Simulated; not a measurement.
# Bands by layer and vacuum level of the (110) face of bcc W (8-atom slab), part 2 of 3

How far below the vacuum do the levels of the (110) face of bcc W (8-atom slab) lie, and where along the normal do they sit? Spin–orbit coupling is left out of the bands unless a step names it.

What experiments report for this system:
- Work function, clean W(110), literature thermionic value: 5.25 eV (thermionic emission (literature); single crystal used for calibration; Literature thermionic value used here to calibrate the spectrometer). Quoted in “Viable thermionic emission from graphene-covered metals”, 2012, arxiv:1204.5260.
- Band energy, binding energy below Fermi level of the linear surface-band crossing at kx = 0.80 A^-1, ky = 0 (a figure caption prints 0.84 eV instead): 0.96 eV (spin-resolved time-of-flight momentum microscopy (ARPES); clean W(110) single-crystal surface; Paper is inconsistent: a figure caption reportedly prints 0.84 eV for this crossing; described as an anomalous surface resonance.). “Spin texture of time-reversal symmetry invariant surface states on W(110)”, 2016, pmc:4942615.
- Relaxation, clean W(110), change of first interlayer spacing d12: -3.1 % (earlier experiment quoted in table; clean W(110) surface; quoted from earlier experiment; caption says percentage is of the bulk lattice constant, not explicitly of the interlayer spacing). Quoted in “Strain relaxation in small adsorbate islands: O on W(110)”, 2008, arxiv:0804.3953.

DFT, PBEsol, plane-wave PAW, default files, scalar-relativistic.

So far: The starting structure; Relaxing the atoms.

In doubt: too few empty bands were carried (step 2), so the values of those runs are not to be relied on.

**2. Relaxing the atoms (continued)**

Step by step:

```tsv
step	energy less that of the first step (eV)	largest force component (eV/Å)
1	0.0000	0.8007
2	0.1011	1.6011
3	-0.0774	0.2351
4	-0.0800	0.1018
5	-0.0827	0.0033
```

Relaxation step 2 was tried and not accepted.

The run keeps the 8 symmetry operations that it works with, so distortions that break them were not tested.

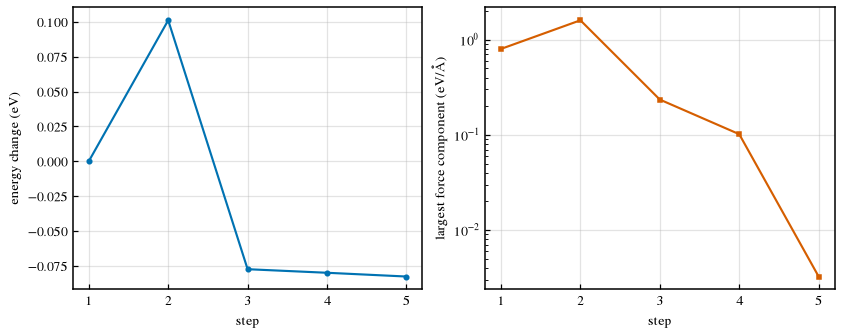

Energy and largest force along the relaxation.

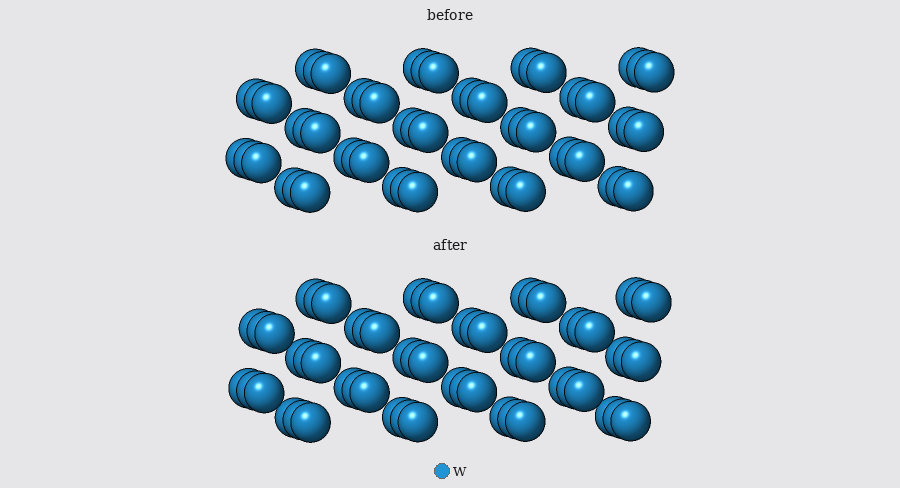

The structure before and after the relaxation, drawn at the same scale.

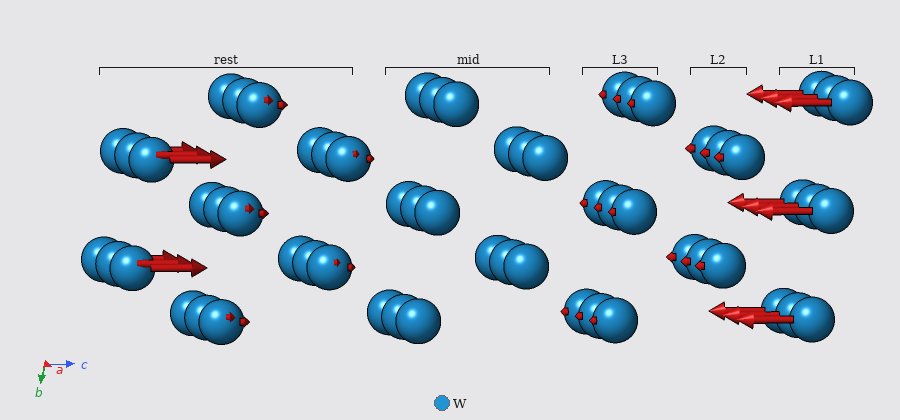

Displacements in the relaxation, exaggerated; the longest in the cell stands for 0.12 Å. 2×2×1 cells are drawn. Some periodic images of atoms are drawn too.

The atoms that moved most (Å):

```tsv
atom	dx	dy	dz	length
W8	0.000	0.000	0.117	0.117
W1	0.000	0.000	-0.117	0.117
W2	0.000	0.000	-0.021	0.021
W7	0.000	0.000	0.021	0.021
W6	0.000	0.000	0.016	0.016
W3	0.000	0.000	-0.016	0.016
```

Final coordinates:

```cif
data_structure
_symmetry_space_group_name_H-M 'P 1'
_symmetry_Int_Tables_number 1
_cell_length_a 2.7407
_cell_length_b 4.4755
_cell_length_c 31.6644
_cell_angle_alpha 90.000
_cell_angle_beta 90.000
_cell_angle_gamma 144.736
_cell_volume 224.24
loop_
_atom_site_label
_atom_site_type_symbol
_atom_site_fract_x
_atom_site_fract_y
_atom_site_fract_z
_atom_site_occupancy
W1 W 0.00000 0.00000 0.74366 1
W2 W 0.00000 0.50000 0.67601 1
W3 W 0.00000 0.00000 0.60549 1
W4 W 0.00000 0.50000 0.53534 1
W5 W 0.00000 0.00000 0.46466 1
W6 W 0.00000 0.50000 0.39451 1
W7 W 0.00000 0.00000 0.32399 1
W8 W 0.00000 0.50000 0.25634 1
```

This step gave:

```yaml
free_energy: -82049.3670 eV
energy_at_zero_smearing: -82049.3450 eV
smearing_term_ts: 0.04407 eV
fermi_energy: 10.62 eV
symmetry_operations: 8
work_function_upper_face: 4.882 eV
work_function_lower_face: 4.882 eV
```

The relaxation ends 10 meV an atom lower, with a largest force component of 0.0033 eV/Å on the free atoms.

**3. Bands by layer**

The main run: bands along the zone's path, each state's share in the top and middle regions, the DOS and the planar potential.

The input, input.yaml:

```yaml
crystal:
  lattice:
    - [2.7407019351, 0.0, 0.0]
    - [-3.6542692468, 2.5839585647, 0.0]
    - [0.0, 0.0, 31.6644163155]
  atoms:
    - { symbol: W, position: [0.0, 0.0, 0.7436608291] }
    - { symbol: W, position: [0.0, 0.5, 0.6760091922] }
    - { symbol: W, position: [0.0, 0.0, 0.6054903566] }
    - { symbol: W, position: [0.0, 0.5, 0.535335781] }
    - { symbol: W, position: [0.0, 0.0, 0.464664219] }
    - { symbol: W, position: [0.0, 0.5, 0.3945096434] }
    - { symbol: W, position: [0.0, 0.0, 0.3239908078] }
    - { symbol: W, position: [0.0, 0.5, 0.2563391709] }
kpoints:
  mp_grid: { grid: [24, 24, 1] }
scf:
  occupations: { method: fermi_dirac, width: 0.05 }
  n_extra_bands: 9
hamiltonian:
  xc: pbesol
  pseudopotentials: { kind: paw }
output:
  forces: true
  write_potential: true
  volumetric_format: []
  efg: { contact_densities: true }
  dos:
    projected: true
    de: 0.05
    e_range: [-30, 12]
    method: { smearing: { sigma: 0.15, scheme: gaussian } }
  eigenstates:
    kpoints:
      - [0.5, 0.0, 0.0]
      - [0.45833333, 0.0, 0.0]
      - [0.41666667, 0.0, 0.0]
      - [0.375, 0.0, 0.0]
      - [0.33333333, 0.0, 0.0]
      - [0.29166667, 0.0, 0.0]
      # [... 32 more points ...]
      - [0.05, 0.05, 0.0]
      - [0.025, 0.025, 0.0]
    e_range: [-8.0, 4.0]
    unfold:
      supercell_matrix: [[1, 0, 0], [0, 1, 0], [0, 0, 1]]
      layers:
        axis: 3
        edges: [0.130015, 0.35925, 0.397088, 0.602912, 0.640749, 0.869985]
```

Command:

```
$ dft run input.yaml --threads 4 --pin off --max-ram 12288MiB --backend cpu --events-out ev --progress --plain --runs-dir out
```

Numbers of over 12 decimals in the logs are rounded to 6 here.

Log:

```text
[...]
W: output.efg is read without spin–orbit coupling, which moves field gradients at and beside such atoms by some per cent and up to a factor of two; PAW files take it under magnetization.noncollinear and magnetization.spin_orbit
[...]
Crystal: 8 atoms, lattice volume = 224.243 Å³
Basis set: ecut = 420 eV, 4435 PW (Γ), exchange–correlation on 40×60×432 points (8 copies of the dense FFT grid, shifted against one another)
Bands: 65, of which v1, the nominal top of the filled ones, is band 56 counted from 1 (55 counted from 0)
Symmetry: 8 space group operations
[...]
k-points: 157 of 576
[...]
SCF iter   1: F=—  HF=-82049.440437 eV  |F-HF|=—  |Δ(HF+E_count)|=         —  Δρ=6.94e-3  dr2=9.83e-1  ethr=1.77e-3  ⟨swp⟩=8.6  Hψ=46903  notcnv=0  defer=10
[...]
SCF iter   8: F=-82049.384860 eV  HF=-82049.384860 eV  |F-HF|=2.21e-8  |Δ(HF+E_count)|=   1.03e-7  Δρ=1.88e-6  dr2=1.04e-8  ethr=8.93e-11  ⟨swp⟩=20.4  Hψ=90856  notcnv=0
SCF 1 converged in 8 iterations: F = -82049.384860 eV  dr2 = 1.04e-8
[...]
NSCF: frozen V_eff on 40 k-points
[...]
SCF converged after 8 iterations
Free energy (F): -82049.384860 eV
[...]
Internal energy: -82049.346959 eV  (E = F + TS)
E sigma→0 (E₀):  -82049.365909 eV
Entropy (-TS):   -0.037902 eV (-4.738 meV/atom)
Fermi energy:    10.628834 eV
[...]
--- Forces (eV/Å), atoms counted from 1 ---
  atom   1  W      0.00000000    -0.00000000    -0.00754397
  atom   2  W     -0.00000000     0.00000000     0.01165662
  atom   3  W     -0.00000000     0.00000000     0.00419336
  atom   4  W     -0.00000000     0.00000000    -0.10121804
  atom   5  W      0.00000000    -0.00000000     0.10121804
  atom   6  W      0.00000000    -0.00000000    -0.00419336
  atom   7  W      0.00000000    -0.00000000    -0.01165662
  atom   8  W     -0.00000000     0.00000000     0.00754397
  max |Σ_I F_I| component: 1.73e-18 eV/Å
--- PAW observables at the nuclei: V_zz in 10²¹ V/m², potentials from the cell's mean, atoms counted from 1 ---
  atom   1  W  V_zz =   +34.011081   η = 0.0215   by run symmetry: allowed
            electrostatic potential = -14806.860997 V   contact ρ = 8811006.322056 e/Å³
  atom   2  W  V_zz =    -5.837918   η = 0.6811   by run symmetry: allowed
            electrostatic potential = -14806.897082 V   contact ρ = 8810982.417895 e/Å³
  atom   3  W  V_zz =    -0.710834   η = 0.3574   by run symmetry: allowed
            electrostatic potential = -14806.871001 V   contact ρ = 8810976.582007 e/Å³
  atom   4  W  V_zz =    -0.522894   η = 0.1612   by run symmetry: allowed
            electrostatic potential = -14806.871488 V   contact ρ = 8810977.003753 e/Å³
  atom   5  W  V_zz =    -0.522894   η = 0.1612   by run symmetry: allowed
            electrostatic potential = -14806.871488 V   contact ρ = 8810977.003753 e/Å³
  atom   6  W  V_zz =    -0.710834   η = 0.3574   by run symmetry: allowed
            electrostatic potential = -14806.871001 V   contact ρ = 8810976.582007 e/Å³
  atom   7  W  V_zz =    -5.837918   η = 0.6811   by run symmetry: allowed
            electrostatic potential = -14806.897082 V   contact ρ = 8810982.417895 e/Å³
  atom   8  W  V_zz =   +34.011081   η = 0.0215   by run symmetry: allowed
            electrostatic potential = -14806.860997 V   contact ρ = 8811006.322056 e/Å³
--- Band table (eV; the first three rows and the last of 157) ---
  k-point 0: bands = [... 52 lower, 9.4295, 9.4445, 9.4455, 9.8196, 10.0670, 10.5795, 10.9958, 11.4093, ... 5 higher]
  k-point 1: bands = [... 52 lower, 9.3504, 9.4722, 9.5752, 9.9127, 9.9763, 10.6555, 10.8910, 11.2563, ... 5 higher]
  k-point 2: bands = [... 52 lower, 9.2730, 9.6281, 9.7123, 9.7516, 10.1435, 10.5695, 10.8921, 10.9116, ... 5 higher]
  k-point 156: bands = [... 52 lower, 10.8835, 11.0521, 11.4934, 11.9186, 12.0316, 12.2720, 12.4551, 12.5192, ... 5 higher]
```

Run time: 55 s. Hardware: 4 threads of Arm Neoverse V1, shared host; peak memory 1.7 GiB; 3.6 min of CPU time.

This step gave:

```yaml
free_energy: -82049.3849 eV
energy_at_zero_smearing: -82049.3659 eV
smearing_term_ts: 0.03790 eV
fermi_energy: 10.63 eV
zero_of_energy: Fermi level
share_of_occupied_states_in_no_projected_shell: 0.0225 of the occupied states in the window
dos_at_the_fermi_level: 4.577 states/eV/cell
work_function_upper_face: 4.883 eV
work_function_lower_face: 4.883 eV
```

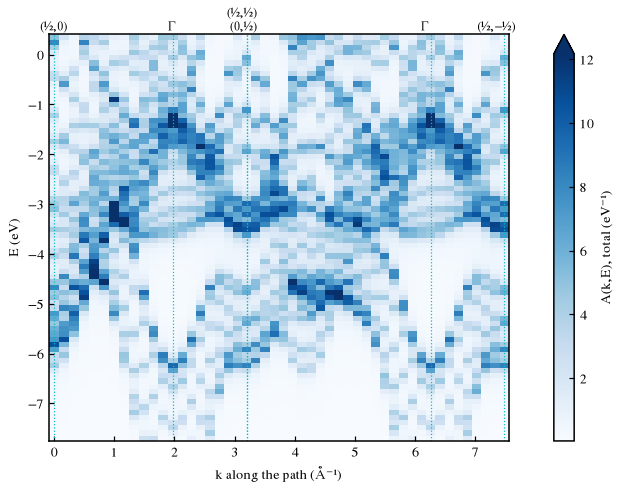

A(k,E), total over k along the path and E. Zero: Fermi level.

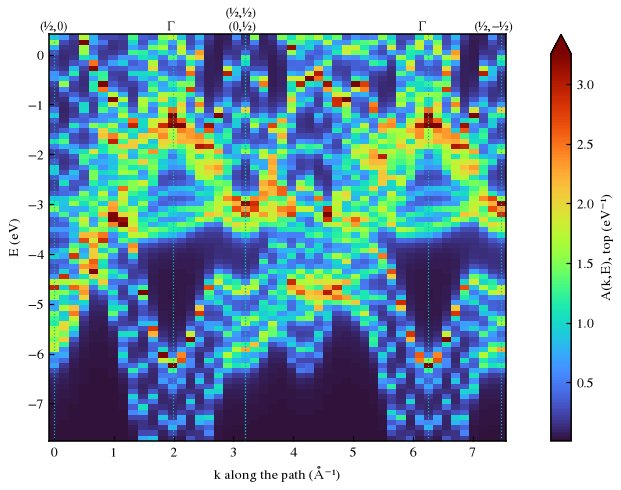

A(k,E), top over k along the path and E. Zero: Fermi level.

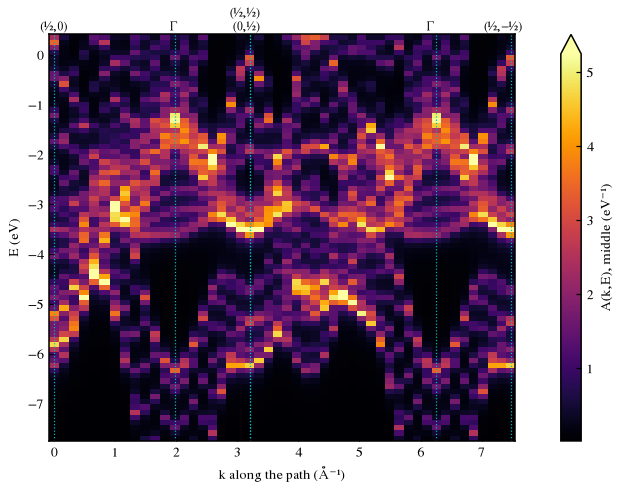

A(k,E), middle over k along the path and E. Zero: Fermi level.

Peaks of A(k,E) at the labelled points: for each region the eleven nearest the zero at most, each over 6 % of that point's highest, and the highest may be left out; weight and spread sum the levels within three half widths or 0.3 eV, so near peaks share levels. Peaks of the spectral function, the first 40 of 107 rows:

```tsv
point	weight on	E (eV)	A (1/eV)	weight near the peak	rms spread of levels (eV)
(½,0)	total	-2.32	4.224	1	0
(½,0)	total	-1.74	4.256	1	0
(½,0)	total	-1.2	4.226	1	0
(½,0)	total	-0.44	4.244	1	0
(½,0)	total	0.24	8.221	3	0.092
(½,0)	top	-2.32	1.274	0.305	0
(½,0)	top	-1.74	1.088	0.256	0
(½,0)	top	-1.2	0.955	0.225	0
(½,0)	top	-0.44	0.86	0.201	0
(½,0)	top	0.24	1.546	0.515	0.086
(½,0)	middle	-2.94	1.586	0.535	0.08
(½,0)	middle	-2.32	1.565	0.372	0
(½,0)	middle	-1.74	1.452	0.338	0
(½,0)	middle	-1.2	1.788	0.426	0
(½,0)	middle	-0.44	2.135	0.511	0
(½,0)	middle	0.24	3.477	1.41	0.097
Γ	total	-1.74	8.262	3	0.083
Γ	total	-1.66	7.998	5	0.167
Γ	total	-1.4	13.81	8	0.149
Γ	total	-1.2	16.02	7	0.103
Γ	total	-0.82	5.354	2	0.124
Γ	total	-0.56	4.947	2	0.124
Γ	total	-0.04	4.462	1	0
Γ	total	0.36	4.497	1	0
Γ	top	-1.76	1.954	0.627	0.075
Γ	top	-1.42	3.604	2.062	0.139
Γ	top	-1.2	4.618	1.913	0.11
Γ	top	-0.82	1.616	0.559	0.123
Γ	top	-0.56	1.26	0.559	0.123
Γ	top	-0.04	1.364	0.306	0
Γ	top	0.36	1.746	0.404	0
Γ	middle	-1.74	3.398	1.294	0.084
Γ	middle	-1.66	3.318	1.768	0.155
Γ	middle	-1.36	5.36	2.77	0.149
Γ	middle	-0.8	1.278	0.63	0.115
Γ	middle	-0.56	1.995	0.63	0.115
Γ	middle	-0.04	1.63	0.377	0
Γ	middle	0.36	0.568	0.095	0
(0,½)	total	-3.56	10.97	4	0.063
(0,½)	total	-3.46	11.3	6	0.163
```

The DOS has structure finer than the step of the table below, so its rows give means over 1 eV, whole bins alone (the curve runs from -11.3 to 0.075 eV). Peaks (eV: height): total -4.6: 8.64, -3.2: 13.6, -1.9: 12.4; W 5d -4.6: 7.30, -3.2: 13.1, -1.9: 10.7; W 6s -6.0: 1.84, -1.9: 1.09; W 6p* -4.6: 0.173, -1.9: 0.594, -0.2: 0.433.

* holds the states left over by the projection beside any projected weight of its own. DOS against E, zero at the Fermi level; means over each step; values in states/eV/cell:

```tsv
E (eV)	total	W 5d	W 6s	W 6p*
-10	0.0127	0	0.0126	7.3e-5
-9	0.309	0.00297	0.301	0.00492
-8	0.647	0.0320	0.597	0.0182
-7	1.19	0.204	0.947	0.0388
-6	4.20	2.54	1.58	0.0788
-5	7.26	5.82	1.30	0.136
-4	5.33	4.86	0.357	0.114
-3	11.0	10.5	0.256	0.259
-2	10.2	8.92	0.808	0.437
-1	5.74	4.75	0.605	0.394
```

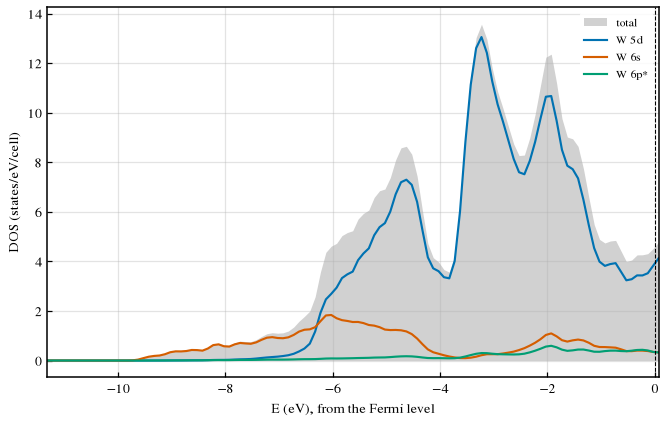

DOS, plotted against E.

This run's widths, added to any smearing of the DOS itself: Gaussian 0.35 eV, Lorentzian 0.2 eV plus 0.08 an eV of depth. The intensity by binding energy, zero at the Fermi level; values in % of the maximum within 13 eV:

```tsv
binding energy (eV)	21.2 eV	60 eV	1486.7 eV	8047.8 eV	9251.7 eV
0	29.8	32.5	25.4	24.5	24.8
2	98.6	94.2	95.7	97.6	98.5
4	53.1	45.0	54.5	56.4	56.9
6	22.3	15.9	27.7	37.1	39.3
8	2.35	1.92	3.66	7.47	8.48
10	0.814	0.677	1.03	1.65	1.82
```

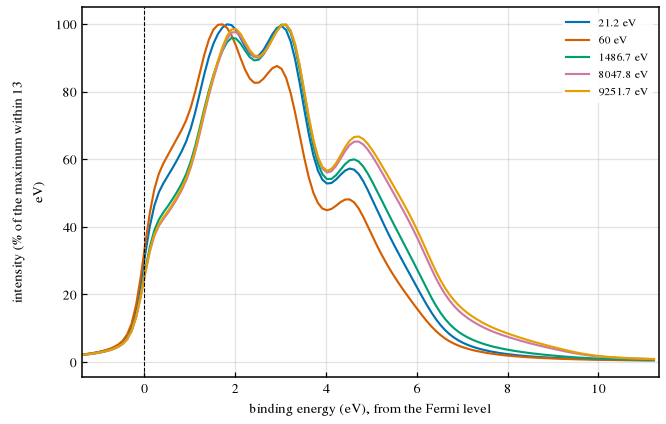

Intensity, plotted against binding energy.

Maxima picked by a test of local sharpness, so broad peaks and shoulders can be missing; peaks within 0.45 eV of a curve's cut are left out. Valence peaks, by row:

```tsv
photon energy (eV)	binding energy (eV)	height (% of the maximum within 13 eV)	main shell	its share (%)
21.2	4.55	57.28	W 5d	99.68
21.2	3	99.48	W 5d	99.72
21.2	1.85	100	W 5d	99.5
60	4.5	48.21	W 5d	99.3
60	2.9	87.57	W 5d	99.8
60	1.7	100	W 5d	99.63
1487	4.6	60	W 5d	96.05
1487	3.05	100	W 5d	99.01
1487	1.95	96.01	W 5d	97.77
8048	4.7	65.32	W 5d	85.57
8048	3.1	100	W 5d	96.47
8048	2	97.79	W 5d	91.72
9252	4.7	66.8	W 5d	83.11
9252	3.1	100	W 5d	95.81
9252	2	98.68	W 5d	90.21
```

The planar mean, electrostatic potential oscillates, so the rows of the table below give means over windows of 2.2 Å about each position, cut where the curve ends. Its maxima inside the range that stand out by 2 % of the span (Å: eV): 9.2: -3.68, 11.4: -2.91, 13.6: -2.84, 15.8: -2.66, 18.0: -2.84, 20.2: -2.91, 22.4: -3.68. Its minima: 8.1: -21.7, 10.3: -22.3, 12.5: -22.2, 14.7: -22.1, 17.0: -22.1, 19.2: -22.2, 21.4: -22.3, 23.6: -21.7.

From the Fermi level. The planar mean, electrostatic potential by z; means over each step:

```tsv
z (Å)	planar mean, electrostatic potential (eV)
1.10	4.88
3.30	4.88
5.50	4.54
7.70	-11.0
9.90	-13.1
12.10	-12.7
14.30	-12.7
16.50	-12.6
18.70	-12.7
20.90	-12.7
23.10	-12.9
25.30	2.08
27.50	4.87
29.70	4.88
```

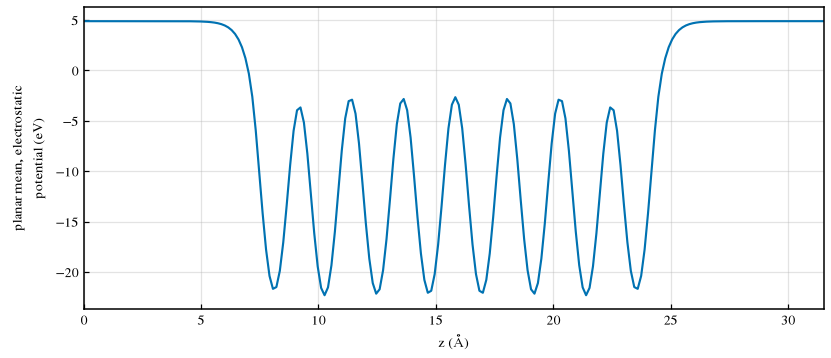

Planar mean, electrostatic potential against z.

[end of part 2 of 3]

[Logs are printed without paths, hosts, clocks, repeated set-up lines and the standing remarks that a program may print on its own settings, such as how far it seeks lower states.]

[Hosts, paths, dates, database ids (printed as entryN), source tags and the programs' standing remarks are cut or masked in the printed files.]

[Maps of the electrostatic potential energy from the program leave out the sawtooth potential of an applied field or a dipole correction, so their vacuum need not be flat; work functions include it.]
